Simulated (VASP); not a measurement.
# NaCl: density of states

NaCl (space group Fm3̄m, No. 225), with a = 5.595 Å. Computed with PBEsol in VASP (10 × 10 × 10 k-points). The cell was relaxed with PBEsol. Zero is the top of the valence band.

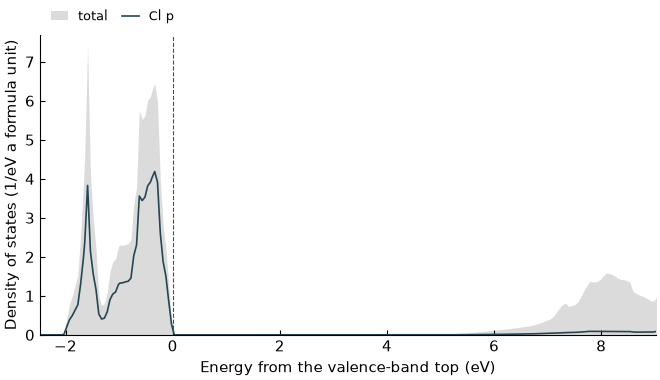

A gap of 5.02 eV parts the filled from the empty states on this mesh. From about −2.0 eV up to zero the filled states follow one another without a break and hold 6 electrons a formula unit; taken together they are mostly Cl p (about 60 %). The run's other 8 electrons a formula unit lie deeper. Gaps from PBEsol tend to fall short of measured ones. Just above the gap the states are so sparse that the curve seems empty up to about 5.4 eV. Shares are parts of the total, and like the curves by orbital they count only what lies inside spheres round the atoms.

Cost of the run (VASP, SCF and DOS, PBEsol, NaCl, 2 atoms, k-mesh 10×10×10, cutoff 400 eV): 25 s of wall time on 2 MPI ranks of AMD EPYC 7R43 (Zen 3), shared host.
